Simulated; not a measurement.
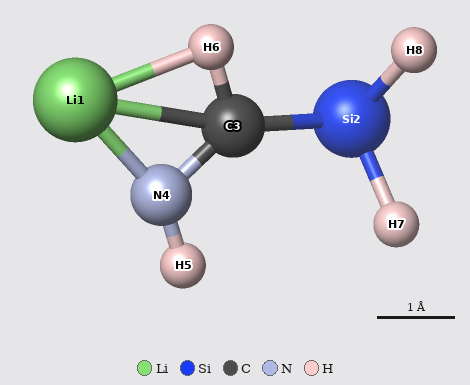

Figure 1. The input geometry (ball-and-stick view, seen at a tilt; atoms are numbered from 1 in the order of the input). Sticks mark near contacts.

# Run report: CH4LiNSi, single-point calculation

System: CH4LiNSi.
Method: RKS r2SCAN-D4/def2-TZVPP.

The geometry comes from this level: PBE0-D4/def2-TZVP.

The input:
```yaml
crystal:
  periodic: [false, false, false]
  atoms:
    - {symbol: Li, position_ang: [-1.228099, 0.359771, -2.104153]}
    - {symbol: Si, position_ang: [0.198917, -0.687333, 1.495175]}
    - {symbol: C, position_ang: [-0.165071, -0.127249, -0.224618]}
    - {symbol: N, position_ang: [-0.209990, 1.035922, -0.840773]}
    - {symbol: H, position_ang: [0.243711, 1.769941, -0.312100]}
    - {symbol: H, position_ang: [-0.648289, -0.959749, -0.806944]}
    - {symbol: H, position_ang: [1.366494, 0.189802, 1.873697]}
    - {symbol: H, position_ang: [0.804791, -2.031851, 1.191306]}
basis:
  gaussian: {orbitals: def2-TZVPP}
hamiltonian: {xc: r2scan, dispersion: d4}
```

Run on 2 threads of Arm Neoverse V1, 23 GiB of memory available, shared host.

Command:
```bash
dft run in.yaml --threads 2 --pin off --events-out ev --progress --plain --max-ram 4352MiB
```

What the program printed:
```
Functional definition: r2SCAN
  name "r2SCAN"
  cite "Furness, Kaplan, Ning, Perdew & Sun, J. Phys. Chem. Lett. 11, 8208 (2020) doi:10.1021/acs.jpclett.0c02405"
  cite "Furness, Kaplan, Ning, Perdew & Sun, J. Phys. Chem. Lett. 11, 9248 (2020) doi:10.1021/acs.jpclett.0c03077"
  parent r2scan
  parameter k0 = 0.174
  parameter k1 = 0.065
  parameter a1 = 4.9479
  exchange = r2scan_x(k0 = k0, k1 = k1, a1 = a1)
  correlation = r2scan_c
1004 factors; their error is unknown
mean field evaluation 1: about -10650.2008 eV, gradient 9.3e1 eV
mean field evaluation 2: about -10401.9209 eV, gradient 2.4e2 eV
mean field evaluation 4: about -10667.8554 eV, gradient 4.0e1 eV
mean field evaluation 8: about -10672.2253 eV, gradient 2.1e-1 eV
mean field evaluation 16: about -10672.2053 eV, gradient 1.1e-3 eV
mean field -10672.20529364 eV, -392.1963106606 hartree, gradient 1.4e-5 eV, S^2 0.000000; 0 other end points of the search recorded, 0 dependent functions left out
reference -10672.20530985 eV, -392.1963112564 hartree; 17, 17 occupied and 162, 162 virtual orbitals, 1004 factors
Total energy: -10672.24219610 eV, -392.1976668010 hartree
```

Summary:

```json
{"quantity": "outcome", "value": "converged"}
{"quantity": "total energy", "value": "−10672.2422 eV"}
{"quantity": "mean-field energy", "value": "−10672.2053 eV"}
{"quantity": "dispersion energy", "value": "−0.0369 eV"}
{"quantity": "SCF solution under orbital rotations", "value": "stable"}
{"quantity": "wall time", "value": "4.2 s (CPU time 7.9 s)"}
{"quantity": "peak memory", "value": "0.2 GiB"}
```
